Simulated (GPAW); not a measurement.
## Angle-resolved view of the (100) face of fcc Ca (6-atom slab)

Wanted: the bands by layer, the work function or ionisation potential, and valence spectra of the (100) face of fcc Ca (6-atom slab).

Main program and level: GPAW 26.7.0; DFT, PBEsol, PAW datasets of GPAW, plane waves, scalar-relativistic.

## 1. The starting structure

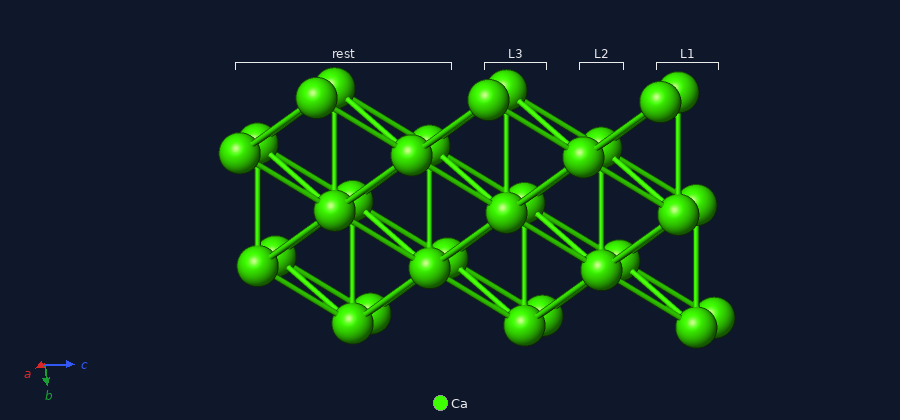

The starting structure, seen from the side, with the c axis across the page (calcium green). 1×2×1 cells are drawn. Some periodic images of atoms are drawn too.

The cell holds 6 atoms: 6 Ca. Cell: a = 3.952 Å, b = 5.588 Å, c = 29.971 Å, α = 90.0°, β = 90.0°, γ = 135.0°. It derives from Ca. How the cell was made: stoichiometric; both faces alike. Regions: L1, 1 atom (1 Ca); L2, 1 atom (1 Ca); L3, 1 atom (1 Ca); rest, 3 atoms (3 Ca). Vacuum lies along c.

As a file:

```
Ca
1.0
     3.95160    0.00000    0.00000
    -3.95160    3.95160    0.00000
     0.00000    0.00000   29.97100
Ca
6
Direct
  0.00000 0.00000 0.73308
  0.00000 0.50000 0.63985
  0.00000 0.00000 0.54662
  0.00000 0.50000 0.45338
  0.00000 0.00000 0.36015
  0.00000 0.50000 0.26692
```

## 2. Relaxing the atoms

Levels and vacuum steps follow bond lengths, so the atoms are relaxed first. 2 atoms are held to stand for the bulk.

Input file run.py:

```python
import json
import numpy as np
from ase import Atoms
from ase.parallel import paropen
from gpaw import GPAW, PW, FermiDirac, Mixer, MixerDif, setup_paths
from ase.constraints import FixAtoms
from ase.optimize import BFGS

setup_paths.insert(0, '.')
atoms = Atoms(['Ca', 'Ca', 'Ca', 'Ca', 'Ca', 'Ca'],
              cell=[[3.951596, 0.0, 0.0], [-3.951596, 3.951596, 0.0], [0.0, 0.0, 29.971]],
              scaled_positions=[[1.0, 1.0, 0.733075], [1.0, 0.5, 0.639845], [1.0, 1.0, 0.546615], [1.0, 0.5, 0.453385], [1.0, 1.0, 0.360155], [1.0, 0.5, 0.266925]],
              pbc=(True, True, True))
params = dict(mode=PW(420),
              xc='PBEsol',
              kpts={'size': (10, 10, 1), 'gamma': True},
              occupations=FermiDirac(0.05),
              nbands=-8,
              maxiter=200,
              txt='gs.txt',
              mixer=Mixer(0.05, 8, 80))
atoms.set_constraint(FixAtoms([2, 3]))
atoms.calc = calc = GPAW(**params)
opt = BFGS(atoms, trajectory='relax.traj', logfile='relax.log')
done = opt.run(fmax=0.03, steps=45)
atoms.get_potential_energy()
ef = calc.get_fermi_level()
nk, ns = len(calc.get_ibz_k_points()), calc.get_number_of_spins()
out = dict(free=atoms.get_potential_energy(force_consistent=True), ef=ef, nel=calc.get_number_of_electrons(), cell=atoms.cell[:], frac=atoms.get_scaled_positions(wrap=False),
           eig=[[calc.get_eigenvalues(k, s) for k in range(nk)] for s in range(ns)], forces=atoms.get_forces(apply_constraint=False), done=bool(done))
out['v'] = calc.get_electrostatic_potential().mean(axis=(0, 1))
with paropen('out.json', 'w') as f:
    json.dump(out, f, default=lambda a: a.tolist())
```

Command:

```bash
$ gpaw-setup -f PBEsol Ca > setup.log
$ OMP_NUM_THREADS=1 mpirun -n 4 gpaw python run.py > run.log
```

What it wrote:

```text
__  _  _
 | _ |_)|_||  |
 |__||  | ||/\| - 26.7.0

units:  Angstrom and eV
cores:  4
OpenMP: True

Versions:

Paths:

Git-hashes:

OMP_NUM_THREADS: 1

Environment variables:
  GPAW_CPUPY:          False
  GPAW_DEBUG:          False
  GPAW_MPI_BACKEND:    cgpaw
  GPAW_MPI_OPTIONS:    None
  GPAW_NO_C_EXTENSION: False
  GPAW_NO_GPU_MPI:     False
  GPAW_TRACE:          False
  GPAW_USE_GPUS:       False

Input parameters:
  mode=PW(ecut=420.0),
  kpts=MonkhorstPack(size=(10, 10, 1), gamma=True),
  maxiter=200,
  mixer=Pulay(name='pulay', nmaxold=8, beta=0.05, weight=80, sigma=0.015, g_ss=None),
  nbands=-8,
  occupations=Occupations(name='fermi-dirac', width=0.05, fixmagmom=False),
  xc=XC(name='PBEsol')

Diagonalizing LCAO Hamiltonian
Converting LCAO to pw mode

         Ca

            Ca

         Ca

            Ca

         Ca

            Ca

Atoms  # Å, Bohr magnetons
|   | symbol |        x |        y |         z |    initial magnetic moments |
|---|--------|----------|----------|-----------|-----------------------------|
| 0 |     Ca | 0.000000 | 3.951596 | 21.970991 | ( 0.0000,  0.0000,  0.0000) |
| 1 |     Ca | 1.975798 | 1.975798 | 19.176794 | ( 0.0000,  0.0000,  0.0000) |
| 2 |     Ca | 0.000000 | 3.951596 | 16.382598 | ( 0.0000,  0.0000,  0.0000) |
| 3 |     Ca | 1.975798 | 1.975798 | 13.588402 | ( 0.0000,  0.0000,  0.0000) |
| 4 |     Ca | 0.000000 | 3.951596 | 10.794206 | ( 0.0000,  0.0000,  0.0000) |
| 5 |     Ca | 1.975798 | 1.975798 |  8.000009 | ( 0.0000,  0.0000,  0.0000) |

Unit cell  # Å
| periodic |         x |        y |         z |   lengths |     angles |
|----------|-----------|----------|-----------|-----------|------------|
|      yes |  3.951596 | 0.000000 |  0.000000 |  3.951596 |  90.000000 |
|      yes | -3.951596 | 3.951596 |  0.000000 |  5.588401 |  90.000000 |
|      yes |  0.000000 | 0.000000 | 29.971000 | 29.971000 | 135.000000 |

Number of symmetries: 4
Symmetry operations  # r_c * U_cc + t_c -> r_c
|   | kind |            matrix            |
|---|------|------------------------------|
| 0 |  σ   |  1, 1, 0,  0,-1, 0,  0, 0, 1 |
| 1 |  E   |  1, 0, 0,  0, 1, 0,  0, 0, 1 |
| 2 |  C2  | -1, 0, 0,  0,-1, 0,  0, 0, 1 |
| 3 |  σ   | -1,-1, 0,  0, 1, 0,  0, 0, 1 |

BZ-sampling:
  Number of BZ points: 100
  Number of IBZ points: 31

  Monkhorst-Pack size: [10, 10, 1]
  Monkhorst-Pack shift: [0.05, 0.05, 0.0]

K-points  # in reciprocal-cell coordinates
|     |                                coordinates |     weight |
|-----|--------------------------------------------|------------|
|   0 | (  0.00000000,   0.00000000,   0.00000000) | 0.01000000 |
|   1 | (  0.10000000,  -0.20000000,   0.00000000) | 0.02000000 |
|   2 | (  0.10000000,  -0.10000000,   0.00000000) | 0.04000000 |
|   3 | (  0.10000000,   0.00000000,   0.00000000) | 0.02000000 |
|   4 | (  0.20000000,  -0.40000000,   0.00000000) | 0.02000000 |
|   5 | (  0.20000000,  -0.30000000,   0.00000000) | 0.04000000 |
|   6 | (  0.20000000,  -0.20000000,   0.00000000) | 0.04000000 |
|   7 | (  0.20000000,  -0.10000000,   0.00000000) | 0.04000000 |
|   8 | (  0.20000000,   0.00000000,   0.00000000) | 0.02000000 |
|   9 | (  0.30000000,  -0.40000000,   0.00000000) | 0.04000000 |
| ... |                                            |            |
|  30 | (  0.50000000,   0.50000000,   0.00000000) | 0.02000000 |

Plane wave coefficients: 9183
Cutoff: 420.0 eV

Spin-components: 1 (collinear spins)
Bands:           38
Projectors:      30
Spin-degeneracy: 2
Datatype:        complex128

  Storage: CPU
  Wave functions: 172_892_704 bytes (43_223_176 per core)
  Projectors: 90_996_160 bytes (22_749_040 per core)

Parallelization:
  kpt:    4
  domain: 1
  band:   1

Density:
  Valence electrons: 60.0
  Components: 1
  Grid points: [ 27  27 144]
  Charge: 0.0  # |e|

Potential:
  Grid points: [ 27  27 144]

species:
  Ca:
    name:    Calcium
    Z:       20.0
    valence: 10
    core:    10
    charge:  0.0  # [|e|]
    compensation charges:
      type: gauss
      rc: 0.37  # [Å]
      lmax: 2
    cutoffs:
      filter: 2.10  # [Å]
      core: 1.17  # [Å]
    projectors
    | kind |    occ | energy [eV] | rcut [Å] |
    |------|--------|-------------|----------|
    |   3s |  2.000 |     -46.952 |    1.175 |
    |   4s |  2.000 |      -3.764 |    1.175 |
    |   3p |  6.000 |     -27.950 |    1.154 |
    |    p |        |      -0.738 |    1.154 |
    |    d |        |       0.000 |    0.937 |

    Using partial waves for Ca as LCAO basis

Reference energy: -110925.315476  # eV

eigensolver:
  PPCG
  Converge bands: occupied
  niter=2

density mixing:
  Pulay-Mixer
  Linear mixing parameters: 0.05
  Old densities: 8
  Fourier metric: weight=80, sigma=0.015

occupation numbers:
  Fermi-Dirac:
    width: 0.0500  # eV

poisson solver:
  ecut: 3360.0  # eV

xc functional:
  name: PBEsol with 2 nearest neighbor stencil

Initialization done in: 4.893 s

convergence criteria:
- Maximum [total energy] change in last 3 cyles: 0.0005 eV / valence electron
- Maximum integral of absolute [dens]ity change: 0.0001 electrons / valence electron
- Maximum integral of absolute [eigenst]ate change: 4e-08 eV^2 / valence electron
maximum number of iterations: 200

SCF iterations
|iter     |     time |      energy | eigst |  dens |
|---------|----------|-------------|-------|-------|
|iter:   1|       0s |   -9.733657 | +0.58 |       |
|iter:   2|       9s |  -11.778095 | -0.49 | -1.49 |
|iter:   3|      17s |  -12.332081 | -1.19 | -1.51 |
|iter:   4|      25s |  -12.302302 | -1.59 | -1.47 |
|iter:   5|      33s |  -12.273851 | -2.02 | -1.54 |
|iter:   6|      41s |  -12.284254c| -2.48 | -1.58 |
|iter:   7|      50s |  -12.267664c| -2.69 | -1.59 |
|iter:   8|      58s |  -12.350233 | -2.48 | -1.68 |
|iter:   9|      66s |  -12.268894 | -3.08 | -1.59 |
|iter:  10|      75s |  -12.262106 | -3.29 | -1.78 |
|iter:  11|      83s |  -12.263518c| -3.99 | -1.98 |
|iter:  12|      92s |  -12.267302c| -3.76 | -2.02 |
|iter:  13|     100s |  -12.266558c| -4.10 | -2.24 |
|iter:  14|     108s |  -12.266433c| -4.88 | -2.46 |
|iter:  15|     117s |  -12.267162c| -4.60 | -2.53 |
|iter:  16|     125s |  -12.266994c| -5.30 | -2.86 |
|iter:  17|     133s |  -12.267064c| -5.48 | -3.14 |
|iter:  18|     141s |  -12.267063c| -6.32 | -3.43 |
|iter:  19|     149s |  -12.267057c| -6.74 | -3.54 |
|iter:  20|     157s |  -12.267052c| -6.65 | -3.63 |
|iter:  21|     166s |  -12.267060c| -7.19 | -3.76 |
|iter:  22|     174s |  -12.267063c| -7.76c| -3.80 |
|iter:  23|     182s |  -12.267071c| -7.40c| -3.85 |
[...]
|iter:  11|     943s |  -12.306199c| -7.56c| -4.15c|

Converged in 11 steps
SCF loop duration: 84.433 s (7.676 s/step)
Energy contributions relative to reference atoms: (reference = -110925.315476)

Energy contributions:
  Kinetic:          -3.411438
  Coulomb:          15.335139
  Zero:             -2.978258
  External:          0.000000
  Xc:              -21.213562
  Entropy:          -0.076162
  Spinorbit:         0.000000
  ----------------------------
  Free energy:     -12.344280
  Extrapolated:    -12.306199

dipole moment: (-39.303815, -39.303391, 0.003110)  # |e|*Ang

Fermi level: 0.577
Eigenvalues  # (at kpt = [0.000, 0.000, 0.000])
| band index |      eig [eV] | occ [0-2] |
|------------|---------------|-----------|
[...]
|        ... |               |           |
[...]
No gap
No difference between direct/indirect transitions

Forces  # eV/Ang
|        x |       y |        z |
|----------|---------|----------|
[...]
Force computation time: 0.509  # s

[...]
Ca

            Ca

Atoms  # Å, Bohr magnetons
|   | symbol |         x |        y |         z |    initial magnetic moments |
|---|--------|-----------|----------|-----------|-----------------------------|
[...]
| 4 |     Ca |  0.000000 | 3.951596 | 10.958336 | ( 0.0000,  0.0000,  0.0000) |
| 5 |     Ca |  1.975798 | 1.975798 |  8.387564 | ( 0.0000,  0.0000,  0.0000) |

Unit cell  # Å
| periodic |         x |        y |         z |   lengths |     angles |
|----------|-----------|----------|-----------|-----------|------------|
|      yes |  3.951596 | 0.000000 |  0.000000 |  3.951596 |  90.000000 |
|      yes | -3.951596 | 3.951596 |  0.000000 |  5.588401 |  90.000000 |
|      yes |  0.000000 | 0.000000 | 29.971000 | 29.971000 | 135.000000 |

Initialization done in: 1.145 s

convergence criteria:
- Maximum [total energy] change in last 3 cyles: 0.0005 eV / valence electron
- Maximum integral of absolute [dens]ity change: 0.0001 electrons / valence electron
- Maximum integral of absolute [eigenst]ate change: 4e-08 eV^2 / valence electron
maximum number of iterations: 200

SCF iterations
|iter     |     time |      energy | eigst |  dens |
|---------|----------|-------------|-------|-------|
|iter:   1|     952s |  -12.948896 | -0.78 |       |
|iter:   2|     960s |  -12.776900 | -1.83 | -1.28 |
|iter:   3|     967s |  -12.410982 | -2.56 | -1.41 |
|iter:   4|     975s |  -12.525968 | -3.07 | -1.71 |
|iter:   5|     983s |  -12.376617 | -2.69 | -1.55 |
|iter:   6|     991s |  -12.329960 | -3.31 | -1.83 |
|iter:   7|     999s |  -12.317811 | -3.42 | -2.13 |
[...]
|iter:  16|    1068s |  -12.314281c| -7.64c| -4.04c|

Converged in 16 steps
SCF loop duration: 122.877 s (7.680 s/step)
Energy contributions relative to reference atoms: (reference = -110925.315476)

Energy contributions:
  Kinetic:          -1.185033
  Coulomb:          13.951252
  Zero:             -2.999771
  External:          0.000000
  Xc:              -22.041869
  Entropy:          -0.077721
  Spinorbit:         0.000000
  ----------------------------
  Free energy:     -12.353142
  Extrapolated:    -12.314281

dipole moment: (-39.301481, -39.301491, -0.000133)  # |e|*Ang

Fermi level: 0.576
Eigenvalues  # (at kpt = [0.000, 0.000, 0.000])
| band index |      eig [eV] | occ [0-2] |
|------------|---------------|-----------|
[...]
|        ... |               |           |
[...]
No gap
No difference between direct/indirect transitions

Forces  # eV/Ang
|        x |        y |        z |
|----------|----------|----------|
[...]
| -0.00000 | -0.00000 |  0.00941 |  # Ca   4
|  0.00000 |  0.00000 | -0.03118 |  # Ca   5

Force computation time: 0.476  # s

         Ca

            Ca

         Ca

            Ca

         Ca

            Ca

Atoms  # Å, Bohr magnetons
|   | symbol |         x |        y |         z |    initial magnetic moments |
|---|--------|-----------|----------|-----------|-----------------------------|
| 0 |     Ca | -0.000000 | 3.951596 | 21.642260 | ( 0.0000,  0.0000,  0.0000) |
| 1 |     Ca |  1.975798 | 1.975798 | 19.040546 | ( 0.0000,  0.0000,  0.0000) |
| 2 |     Ca |  0.000000 | 3.951596 | 16.382598 | ( 0.0000,  0.0000,  0.0000) |
| 3 |     Ca |  1.975798 | 1.975798 | 13.588402 | ( 0.0000,  0.0000,  0.0000) |
| 4 |     Ca |  0.000000 | 3.951596 | 10.931471 | ( 0.0000,  0.0000,  0.0000) |
| 5 |     Ca |  1.975798 | 1.975798 |  8.328875 | ( 0.0000,  0.0000,  0.0000) |

Unit cell  # Å
| periodic |         x |        y |         z |   lengths |     angles |
|----------|-----------|----------|-----------|-----------|------------|
|      yes |  3.951596 | 0.000000 |  0.000000 |  3.951596 |  90.000000 |
|      yes | -3.951596 | 3.951596 |  0.000000 |  5.588401 |  90.000000 |
|      yes |  0.000000 | 0.000000 | 29.971000 | 29.971000 | 135.000000 |

Initialization done in: 1.121 s

convergence criteria:
- Maximum [total energy] change in last 3 cyles: 0.0005 eV / valence electron
- Maximum integral of absolute [dens]ity change: 0.0001 electrons / valence electron
- Maximum integral of absolute [eigenst]ate change: 4e-08 eV^2 / valence electron
maximum number of iterations: 200

SCF iterations
|iter     |     time |      energy | eigst |  dens |
|---------|----------|-------------|-------|-------|
|iter:   1|    1076s |  -12.389195 | -1.51 |       |
|iter:   2|    1084s |  -12.377269 | -3.16 | -1.88 |
|iter:   3|    1092s |  -12.347384 | -3.59 | -1.87 |
|iter:   4|    1099s |  -12.326925 | -4.22 | -2.02 |
|iter:   5|    1107s |  -12.320324c| -4.03 | -2.35 |
|iter:   6|    1115s |  -12.318154c| -4.31 | -2.68 |
|iter:   7|    1122s |  -12.315754c| -3.92 | -2.69 |
|iter:   8|    1130s |  -12.315646c| -4.42 | -2.88 |
|iter:   9|    1138s |  -12.315550c| -5.46 | -3.00 |
|iter:  10|    1145s |  -12.315599c| -5.58 | -3.15 |
|iter:  11|    1153s |  -12.315563c| -6.18 | -3.35 |
|iter:  12|    1161s |  -12.315602c| -6.23 | -3.42 |
|iter:  13|    1168s |  -12.315602c| -7.08 | -4.02c|
|iter:  14|    1176s |  -12.315601c| -7.67c| -4.11c|

Converged in 14 steps
SCF loop duration: 106.711 s (7.622 s/step)
Energy contributions relative to reference atoms: (reference = -110925.315476)

Energy contributions:
  Kinetic:          -1.788109
  Coulomb:          14.306422
  Zero:             -2.996097
  External:          0.000000
  Xc:              -21.799063
  Entropy:          -0.077507
  Spinorbit:         0.000000
  ----------------------------
  Free energy:     -12.354354
  Extrapolated:    -12.315601

dipole moment: (-39.301952, -39.302449, -0.003775)  # |e|*Ang

Fermi level: 0.576
Eigenvalues  # (at kpt = [0.000, 0.000, 0.000])
| band index |      eig [eV] | occ [0-2] |
|------------|---------------|-----------|
[...]
|        ... |               |           |
[...]
|         30 |         1.098 |     0.000 |
|         31 |         1.103 |     0.000 |
|         32 |         1.127 |     0.000 |
|         33 |         1.206 |     0.000 |
|         34 |         1.534 |     0.000 |
|         35 |         1.926 |     0.000 |
|         36 |         1.954 |     0.000 |
|         37 |         2.473 |     0.000 |

No gap
No difference between direct/indirect transitions

Forces  # eV/Ang
|        x |        y |        z |
|----------|----------|----------|
|  0.00000 | -0.00000 | -0.01227 |  # Ca   0
|  0.00000 |  0.00000 |  0.00052 |  # Ca   1
|  0.00000 |  0.00000 | -0.10900 |  # Ca   2
|  0.00000 |  0.00000 |  0.11069 |  # Ca   3
| -0.00000 |  0.00000 | -0.00260 |  # Ca   4
|  0.00000 |  0.00000 |  0.01245 |  # Ca   5

Force computation time: 0.490  # s

timing:  # [seconds]
  Total:  1189.163  # ━━━━━━━━━━━━━━━━━━━━━━━━━━━━━━━━━━━━━━━━━━━━━━━━━━━━━━━
  Init:      4.435  #
  SCF:    1165.333  # ━━━━━━━━━━━━━━━━━━━━━━━━━━━━━━━━━━━━━━━━━━━━━━━━━━━━━━
  Forces:    5.758  # ╸
  Move:     12.648  # ╸

Max RSS: 360.508  # MiB
```

Run time: 20 min. Hardware: 4 MPI ranks of Arm Neoverse V1, shared host.

The steps of the relaxation:

```csv
step,energy less that of the first step (eV),largest force (eV/Å)
1,0.0000,0.1870
2,-0.0011,0.1752
3,-0.0141,0.1212
4,-0.0219,0.0999
5,-0.0221,0.0804
6,-0.0228,0.0770
7,-0.0290,0.0682
8,-0.0364,0.0931
9,-0.0391,0.0795
10,-0.0472,0.0312
11,-0.0485,0.0125
```

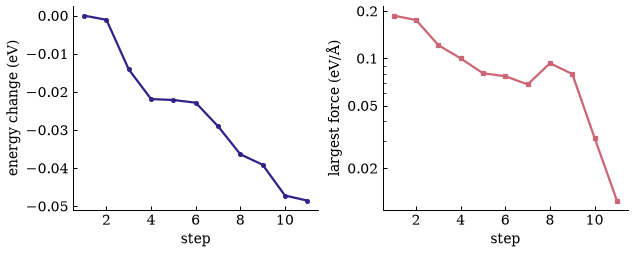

Energy and largest force along the relaxation.

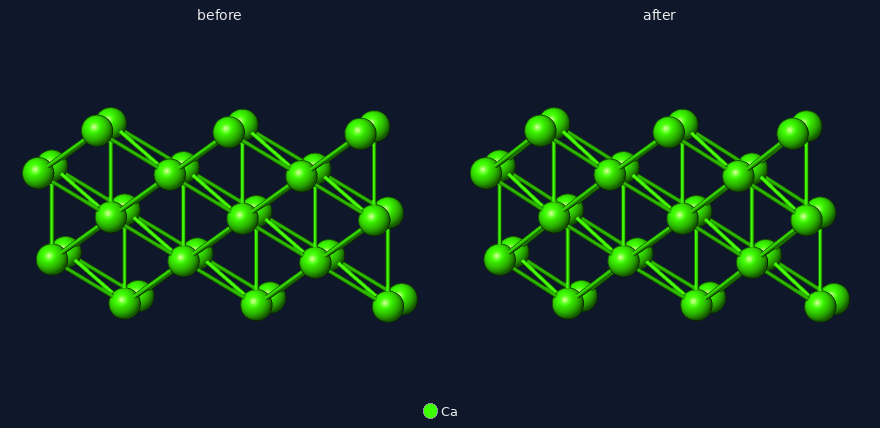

The structure before and after the relaxation, drawn at the same scale.

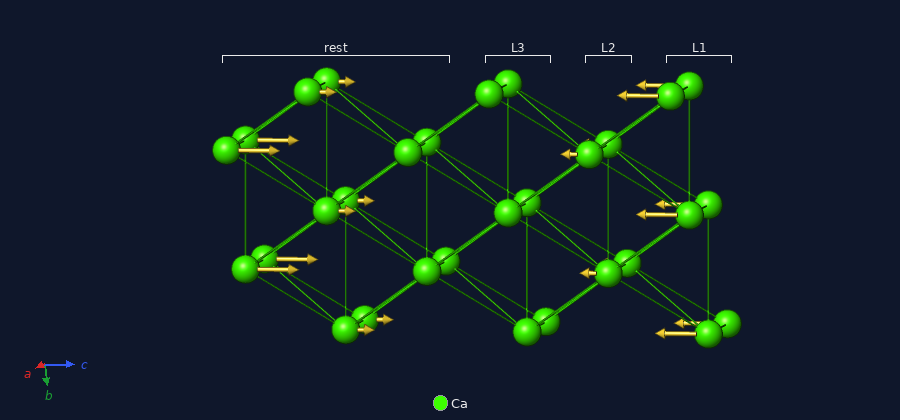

Displacements in the relaxation, exaggerated; the longest in the cell stands for 0.33 Å. 1×2×1 cells are drawn. Some periodic images of atoms are drawn too.

The atoms that moved most (Å):

```csv
atom,dx,dy,dz,length
Ca6,0.000,0.000,0.329,0.329
Ca1,0.000,0.000,-0.329,0.329
Ca5,0.000,0.000,0.137,0.137
Ca2,0.000,0.000,-0.136,0.136
```

The relaxed structure:

```
Ca
1.0
     3.95160    0.00000    0.00000
    -3.95160    3.95160    0.00000
     0.00000    0.00000   29.97100
Ca
6
Direct
  0.00000 0.00000 0.72211
  0.00000 0.50000 0.63530
  0.00000 0.00000 0.54661
  0.00000 0.50000 0.45338
  0.00000 0.00000 0.36473
  0.00000 0.50000 0.27790
```

This step gave:

| Quantity | Value |
| --- | --- |
| free energy | -12.35 eV |
| Fermi energy | 0.5758 eV |
| work function, upper face | 2.793 eV |
| work function, lower face | 2.793 eV |

The relaxation ends 8.1 meV an atom lower, with a reported largest force of 0.012 eV/Å.

(Continued in part 2 of 2.)

[Logs are printed without paths, hosts, clocks, repeated set-up lines and the standing remarks that a program may print on its own settings, such as how far it seeks lower states.]

[Hosts, paths, dates, database ids (printed as entryN), source tags and the programs' standing remarks are cut or masked in the printed files.]

[Maps of the electrostatic potential energy from the unnamed code leave out the sawtooth potential of an applied field or a dipole correction, so their vacuum need not be flat; work functions include it.]
